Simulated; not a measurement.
# V_F in BaLiF3 (Pm-3m): charge-transition levels and formation energies

Wanted: the transition levels of a vacancy in BaLiF3 (Pm-3m), from a cell of 80 host atoms with 1 F taken out.

Method: place-levels on PBEsol runs: charge-transition levels and formation energies with image-charge correction and potential alignment at the atomic sites.

## 1. Set-up

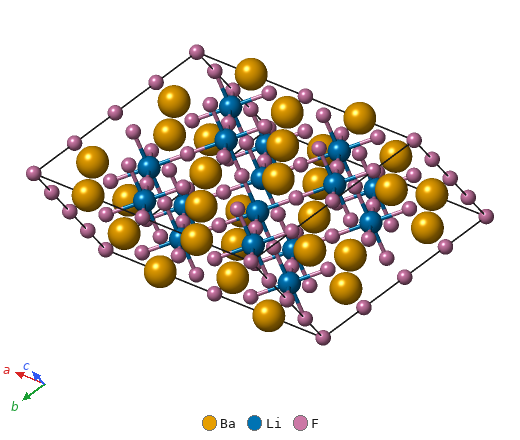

Start, viewed from a free direction; barium orange, lithium blue, fluorine pink. Some periodic images of atoms are drawn too.

The cell holds 79 atoms: 16 Ba, 16 Li and 47 F. Its edges and angles: a = 11.197 Å, b = 11.197 Å, c = 11.197 Å, α = 60.0°, β = 60.0°, γ = 60.0°. It derives from BaLiF3 (space group Pm-3m). Nearest the centre at fractional (0.500, 0.250, 0.750): Li53 at 1.98 Å, Li14 at 1.98 Å, F49 at 2.80 Å, F40 at 2.80 Å, Ba41 at 2.80 Å, F57 at 2.80 Å, F76 at 2.80 Å, Ba70 at 2.80 Å.

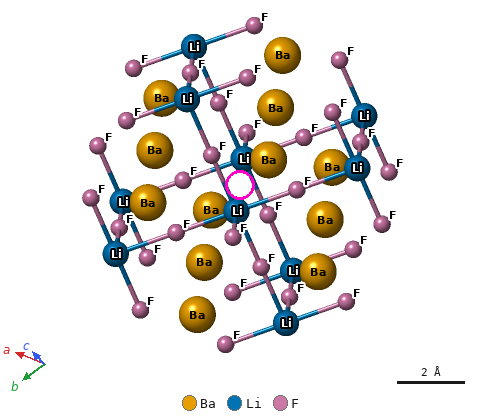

The atoms within 5 Å of the centre. A ring marks the centre wherever it is empty.

Coordinates:

```xyz
79
Lattice="0.0000 7.9172 7.9172 7.9172 0.0000 7.9172 7.9172 7.9172 0.0000" Properties=species:S:1:pos:R:3 pbc="T T T"
Ba    0.0000    0.0000    0.0000
Ba    3.9586    3.9586    3.9586
Li    1.9793    1.9793    1.9793
Li    5.9379    5.9379    5.9379
F     3.9586    1.9793    1.9793
F     0.0000    1.9793    1.9793
F     1.9793    1.9793    0.0000
F     1.9793    1.9793    3.9586
F     1.9793    0.0000    1.9793
F     1.9793    3.9586    1.9793
Ba    3.9586    3.9586    0.0000
Ba    7.9172    7.9172    3.9586
Li    5.9379    5.9379    1.9793
Li    9.8965    9.8965    5.9379
F     7.9172    5.9379    1.9793
F     3.9586    5.9379    1.9793
F     5.9379    5.9379    0.0000
F     5.9379    5.9379    3.9586
F     5.9379    3.9586    1.9793
F     5.9379    7.9172    1.9793
Ba    3.9586    0.0000    3.9586
Ba    7.9172    3.9586    7.9172
Li    5.9379    1.9793    5.9379
Li    9.8965    5.9379    9.8965
F     7.9172    1.9793    5.9379
F     3.9586    1.9793    5.9379
F     5.9379    1.9793    3.9586
F     5.9379    1.9793    7.9172
F     5.9379    0.0000    5.9379
F     5.9379    3.9586    5.9379
Ba    7.9172    3.9586    3.9586
Ba   11.8758    7.9172    7.9172
Li    9.8965    5.9379    5.9379
Li   13.8551    9.8965    9.8965
F    11.8758    5.9379    5.9379
F     7.9172    5.9379    5.9379
F     9.8965    5.9379    3.9586
F     9.8965    5.9379    7.9172
F     9.8965    3.9586    5.9379
F     9.8965    7.9172    5.9379
Ba    0.0000    3.9586    3.9586
Ba    3.9586    7.9172    7.9172
Li    1.9793    5.9379    5.9379
Li    5.9379    9.8965    9.8965
F     3.9586    5.9379    5.9379
F     0.0000    5.9379    5.9379
F     1.9793    5.9379    3.9586
F     1.9793    5.9379    7.9172
F     1.9793    3.9586    5.9379
F     1.9793    7.9172    5.9379
Ba    3.9586    7.9172    3.9586
Ba    7.9172   11.8758    7.9172
Li    5.9379    9.8965    5.9379
Li    9.8965   13.8551    9.8965
F     3.9586    9.8965    5.9379
F     5.9379    9.8965    3.9586
F     5.9379    9.8965    7.9172
F     5.9379    7.9172    5.9379
F     5.9379   11.8758    5.9379
Ba    3.9586    3.9586    7.9172
Ba    7.9172    7.9172   11.8758
Li    5.9379    5.9379    9.8965
Li    9.8965    9.8965   13.8551
F     7.9172    5.9379    9.8965
F     3.9586    5.9379    9.8965
F     5.9379    5.9379    7.9172
F     5.9379    5.9379   11.8758
F     5.9379    3.9586    9.8965
F     5.9379    7.9172    9.8965
Ba    7.9172    7.9172    7.9172
Ba   11.8758   11.8758   11.8758
Li    9.8965    9.8965    9.8965
Li   13.8551   13.8551   13.8551
F    11.8758    9.8965    9.8965
F     7.9172    9.8965    9.8965
F     9.8965    9.8965    7.9172
F     9.8965    9.8965   11.8758
F     9.8965    7.9172    9.8965
F     9.8965   11.8758    9.8965
```

Known beforehand: the electronic dielectric constant, 2.69, and the static one, 15.66, from a response run on this crystal (DFPT, PBEsol) at that run's own cell.

The cell's shortest repeat is 11.2 Å.

## 2. The runs of each charge state

A transition level is the Fermi level at which two charge states cost the same, so each charge needs its own total energy, at its own relaxed structure.

Random displacements of about 0.05 Å break the site symmetry at the start, so that the relaxation can reach a distorted minimum if there is one. Forces are taken at one point at (¼, ¼, ¼). The cell holds 1 electron more than the neutral one, with a uniform background that keeps it neutral on the whole.

The sampling was tested on the host first: at the k-points planned (1x1x1 shifted 0.25 0.25 0.25) its energy lies 0.005 eV an atom from the dense-mesh value, under the bound of 0.02 eV set for this test; that bounds the host's error, not the defect's.

One state's input; the others differ in charge, spin, start and seed, and in occupations where the table says so.

File qm1.relax/input.yaml:

```yaml
crystal:
  lattice:
    - [0.0, 3.95861044, 3.95861044]
    - [3.95861044, 0.0, 3.95861044]
    - [3.95861044, 3.95861044, 0.0]
  atoms:
    - { symbol: Ba, position: [0.0, 0.0, 0.0] }
    - { symbol: Ba, position: [0.5, 0.5, 0.5] }
    - { symbol: Li, position: [0.25, 0.25, 0.25] }
    - { symbol: Li, position: [0.75, 0.75, 0.75] }
    - { symbol: F, position: [0.0, 0.5, 0.5] }
    - { symbol: F, position: [0.5, 0.0, 0.0] }
    - { symbol: F, position: [0.0, 0.0, 0.5] }
    - { symbol: F, position: [0.5, 0.5, 0.0] }
    - { symbol: F, position: [0.0, 0.5, 0.0] }
    - { symbol: F, position: [0.5, 0.0, 0.5] }
  supercell: [2, 2, 2]
  defects: [{ vacancy: 54 }]
total_charge: -1
basis:
  ecutwfc: 420
  xc_grid: 2
hamiltonian:
  xc: pbesol
kpoints:
  mp_grid: { grid: [1, 1, 1], shift: [0.25, 0.25, 0.25] }
scf:
  occupations: { method: fixed }
  max_iter: 80
output:
  forces: true
  charged_corrections: { epsilon: 2.69, static_epsilon: 15.66 }
relax:
  f_tol: 0.02
  max_steps: 80
  random_displacement: { amplitude: 0.05, seed: 3326 }
checkpoint:
  write: "../qm1.relax.run"
  compress: false
  write_wavefunctions: true
  write_every: 100000
```

Started as:

```console
dft run input.yaml --threads 4 --pin off --max-ram 7536MiB --backend cpu --events-out ev --progress --plain --runs-dir out
```

The relaxed structure is kept and the sampling changed to a 2×2×2 shifted mesh.

The run of this state that the levels use, under PBEsol:

File qm1.point/input.yaml:

```yaml
crystal:
  checkpoint: "../qm1.relax.run"
  host: checkpoint
total_charge: -1
basis:
  ecutwfc: 420
  xc_grid: 2
hamiltonian:
  xc: pbesol
kpoints:
  mp_grid: { grid: [2, 2, 2], shift: [0.5, 0.5, 0.5] }
scf:
  occupations: { method: fermi_dirac, width: 0.01 }
  max_iter: 80
output:
  forces: true
  eigenvalues: true
  charged_corrections:
    epsilon: 2.69
    static_epsilon: 15.66
    defect_position: [0.5, 0.25, 0.75]
  eigenstates: { localisation: true }
  populations: true
  band_densities: [{ bands: [v1, v1] }, { bands: [c1, c1] }]
  write_density: true
  write_potential: true
  volumetric_format: npy
checkpoint:
  read: "../qm1.relax.run"
  write: "../qm1.point.run"
  compress: false
  write_wavefunctions: false
  write_every: 100000
```

Relaxations under PBEsol at one point at (¼, ¼, ¼); times on 4 threads of Intel Xeon Platinum 8124M at 3.00GHz (Skylake/Cascade Lake), shared host:

```csv
charge,moment (μB),occupations,outcome,steps,largest displacement against the far atoms (Å),time
−1,0,fixed,converged,6,0.06,66 s
0,1,fixed,converged,4,0.07,1.7 min
+1,0,fixed,converged,5,0.16,63 s
−1,2,fixed,converged,5,0.07,1.8 min
```

Single points under PBEsol at a 2×2×2 shifted mesh; times on 4 threads of Intel Xeon Platinum 8124M at 3.00GHz (Skylake/Cascade Lake), shared host:

```csv
charge,moment (μB),occupations,outcome,time
−1,0,fermi-dirac,converged,82 s
0,1,fermi-dirac,converged,2.7 min
+1,0,fermi-dirac,converged,76 s
−1,2,fermi-dirac,converged,2.7 min
```

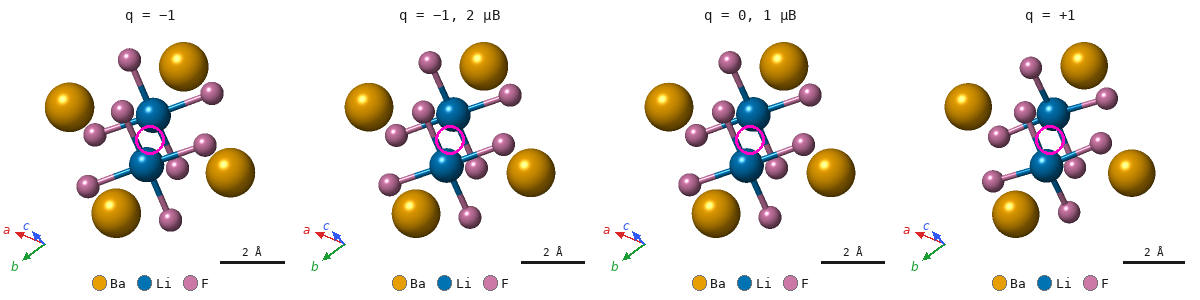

The structures near the centre after relaxation with PBEsol, by charge. A ring marks the centre wherever it is empty.

Distances (Å) from the ideal centre to the nearest atoms after relaxation with PBEsol:

```csv
charge,moment (μB),1.,2.,3.,4.,5.,6.
−1,0,Li 1.94,Li 1.95,Ba 2.74,Ba 2.75,Ba 2.75,Ba 2.75
−1,2,Li 2.04,Li 2.05,F 2.78,F 2.79,F 2.79,F 2.79
0,1,Li 2.04,Li 2.05,F 2.78,F 2.79,F 2.79,F 2.79
+1,0,Li 2.12,Li 2.13,F 2.64,F 2.65,F 2.65,F 2.65
```

## 3. Placing the levels, PBEsol

A charged cell interacts with its images and the background, and its potential has another zero than the host's. place-levels removes the first by a point-charge model, screened by the static dielectric constant since the ions have relaxed around the charge, and the second by comparing potentials at atoms far from the defect.

The host is a run of the defect-free crystal in the same cutoffs, grids and k-points, so that basis and sampling errors cancel in part in the differences. Its band edges come from a run of the primitive cell that searches the zone for them. Chemical potentials are energies per atom of F (F2 molecule), run with the same functional and cutoff.

File levels.point.yaml:

```yaml
host:
  run: host.point.run
  levels_from: { run: edges.point.run }
states: [qm1.point.run, q0_M1.point.run, qp1.point.run, qm1_M2.point.run]
geometry_from:
  qm1.point.run: qm1.relax.run
  q0_M1.point.run: q0_M1.relax.run
  qp1.point.run: qp1.relax.run
  qm1_M2.point.run: qm1_M2.relax.run
chemical_potentials:
  F:
    energy: -797.642924
    dataset: <sha256 of the dataset>
epsilon: 2.69
static_epsilon: 15.66
vertical:
  - { from: qm1.point.run, to: qm1.point_neutral.run }
  - { from: qp1.point.run, to: qp1.point_neutral.run }
  - { from: qm1_M2.point.run, to: qm1_M2.point_neutral.run }
```

Started as:

```console
dft place-levels levels.point.yaml -- --threads 4 --pin off --max-ram 7536MiB
```

Numbers of over 12 decimals in the logs are rounded to 6 here.

What it wrote:

```text
[... repeated set-up lines and file paths are left out, and long positions are rounded to six places ...]
(+1/0) 5.733 eV above the valence edge, 0.884 eV under the conduction edge
(0/-1) 6.642 eV above the valence edge, in the conduction band
formation energy of charge +1: +0.809 eV with the Fermi level at the valence edge
formation energy of charge 0: +6.542 eV with the Fermi level at the valence edge
formation energy of charge -1: +13.184 eV with the Fermi level at the valence edge
vertical -1 to 0: no energy, since no alignment is typed
  the change from vertical[0].from (qm1.point.run) to vertical[0].to (qm1.point_neutral.run): by its potential at epsilon 2.69 it stands at 0.500 0.250 0.750, with an rms radius of about 2.3 Å (1.3 1.3 1.3 Å across the planes of the cell's vectors); [...]
vertical +1 to 0: no energy, since no alignment is typed
  the change from vertical[1].from (qp1.point.run) to vertical[1].to (qp1.point_neutral.run): by its potential at epsilon 2.69 it stands at 0.500 0.250 0.750, with an rms radius of about 2.8 Å (1.6 1.6 1.6 Å across the planes of the cell's vectors); [...]
vertical -1 to 0: no energy, since no alignment is typed
  the change from vertical[2].from (qm1_M2.point.run) to vertical[2].to (qm1_M2.point_neutral.run): by its potential at epsilon 2.69 it is spread over the cell along a vector, with an rms radius of about 7.6 Å (4.4 4.4 4.4 Å across the planes of the cell's [...]
  edges by pbesol of host.levels_from (edges.point.run), its mesh sampled to repeats of 27.71 Å (the valence edge +0.014 eV and the conduction edge -0.190 eV from those of the host's own run), gap 6.617 eV; the host is sampled to repeats of 22.39 Å
  the defect's cells are sampled to repeats of 22.39 Å, like sampling
  charge +1: -134825.2891 eV with its correction of +0.050 eV, at epsilon 15.66, aligned at sites: -0.0834 eV, mean over 27 atomic sites at or beyond 5.60 Å from the defect at [0.5000, 0.2500, 0.7500], with +0.002570 for the charge's moments and without [...]
  charge 0: +0.000 eV for its dipole among its images, +0.000 omitted
  charge -1: -134802.8180 eV with its correction of +0.231 eV, at epsilon 15.66, aligned at sites: -0.0982 eV, mean over 27 atomic sites at or beyond 5.60 Å from the defect at [0.5000, 0.2500, 0.7500], with -0.001668 for the charge's moments and without [...]
  charge -1: states[3] (qm1_M2.point.run) stands 0.449 eV higher, with a moment of 2.00 μB against 0.00
  states[3] (qm1_M2.point.run): levels filled in part (TS 0.005 eV): its energy is of no whole electron's
  of states[2] (qp1.point.run): it parts from the run at its places by a charge that spreads by about 1.6 Å along one vector (1.6 Å or more is wide), by its potential at epsilon 2.69, taken for that of held ions (one typed too small widens it), where the cell [...]
  of states[3] (qm1_M2.point.run): it parts from the run at its places by a charge that spreads by about 4.4 Å along one vector (1.6 Å or more is wide), by its potential at epsilon 2.69, taken for that of held ions (one typed too small widens it), where the [...]
  of vertical[1].from (qp1.point.run): its displacements don't fall off away from the defect: farther atoms stand 0.013 Å off the host's places. [...]
  vertical[1].to (qp1.point_neutral.run): levels filled in part (TS 0.004 eV): its energy is of no whole electron's
  of vertical[1].to (qp1.point_neutral.run): its displacements don't fall off away from the defect: farther atoms stand 0.013 Å off the host's places. [...]
  vertical[2].from (qm1_M2.point.run): levels filled in part (TS 0.005 eV): its energy is of no whole electron's
  of vertical[2].from (qm1_M2.point.run): its moments are held at its close (magnetization.spin_locking), by a field of 0.220 eV a Bohr magneton, and its energy and levels are of the state that this holds: a run that lets them go can end lower; [...]
```

Run time: 0.79 s. Hardware: 4 threads of Intel Xeon Platinum 8124M at 3.00GHz (Skylake/Cascade Lake), shared host.

Under PBEsol the gap is 6.62 eV, (+1/0) 5.73, (0/−1) 6.64 (outside the gap) eV.

Levels between the charges placed, in eV above the valence top:

```csv
,gap (eV),(+1/0),(0/−1)
PBEsol,6.62,5.73,6.64
```

Corrections by state:

```csv
charge,moment (μB),image terms and alignment (eV),band filling (eV),ε used,"over the lowest of its charge, as the program ranks them, band filling apart (eV)"
+1,0.0,0.050,-,15.66,0.000
0,1.0,0.000,-,-,0.000
−1,0.0,0.231,-,15.66,0.000
−1,2.0,0.205,-,15.66,0.449
```

The charged structures listed were also run neutral, and place-levels reads from each pair, by the potential or the spins, how wide the charge is by which they differ; that can be the carrier of either run.

```csv
charge,rms radius (Å),spread where it is widest against the cell (Å),wide from (Å),reading
+1,2.8,1.64,1.58,wide
−1,2.3,1.33,1.58,narrow
```

The neutral runs of these pairs need not share the spin of the lowest neutral state, and very wide values only mean spread over the cell.

From the program's caveats on the states, each cut to its opening words:

- charge +1: it parts from the run at its places by a charge that spreads by about 1.6 Å along one vector (1.6 Å or more is wide), by its potential at epsilon 2.69, taken [...]
- charge +1: its alignment with the host at atomic sites is doubtful: the mean over the far sites moves by -0.0655 eV from their farther parts to their nearer, more than [...]
- charge +1: its displacements don't fall off away from the defect: farther atoms stand 0.013 Å off the host's places
- charge −1 (2 μB): it parts from the run at its places by a charge that spreads by about 4.4 Å along one vector (1.6 Å or more is wide), by its potential at epsilon 2.69, taken [...]
- charge −1 (2 μB): its moments are held at its close (magnetization.spin_locking), by a field of 0.220 eV a Bohr magneton, and its energy and levels are of the state that this [...]

Chemical potentials of the elements' reference phases, run alike. Formation energy by charge state (elemental references; gap 6.62 eV):

```csv
charge,at valence top (eV),at conduction bottom (eV),correction included (eV)
+1,0.81,7.43,0.05
0,6.54,6.54,0.00
−1,13.18,6.57,0.23
```

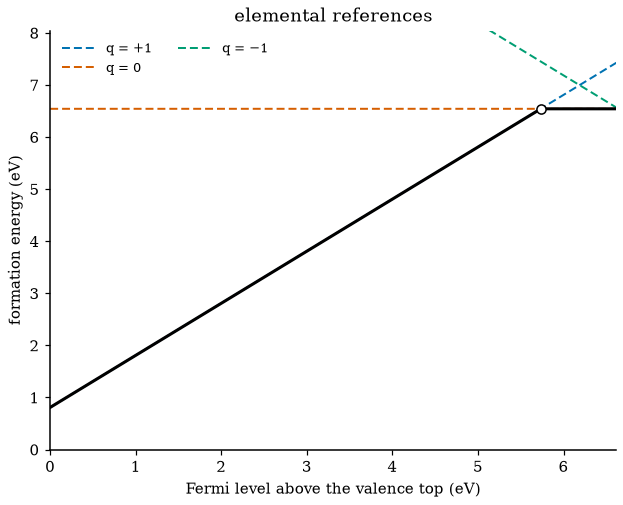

Formation energy against Fermi level; the thick line follows the lowest charge state and circles mark the transition levels.

The charge transition levels (eV, zero at the valence-band top of the host):

```csv
,conduction bottom,valence top
V_F,6.62,0.00
```

```csv
,level,energy (eV)
V_F,(+1/0),5.73
V_F,(0/−1),6.64
```

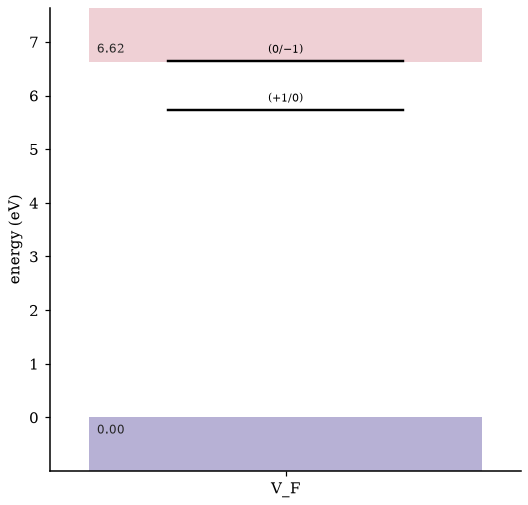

Charge transition levels. Shaded: valence and conduction bands.

[end of part 1 of 2]

[Logs are printed without paths, hosts, clocks, repeated set-up lines and the standing remarks that a program may print on its own settings, such as how far it seeks lower states.]

[Hosts, paths, dates, database ids (printed as entryN), source tags and the programs' standing remarks are cut or masked in the printed files.]

[Where a table of states has a column of steps, it counts the stored structures, which are thinned; the runs took as many ionic steps or more.]

[A defect's name tells the site on which it was built; relaxed atoms can leave that site.]

[For some hosts the program warned that the k-mesh of the response run may be too coarse for force constants and the static dielectric constant; such warnings are not shown here.]
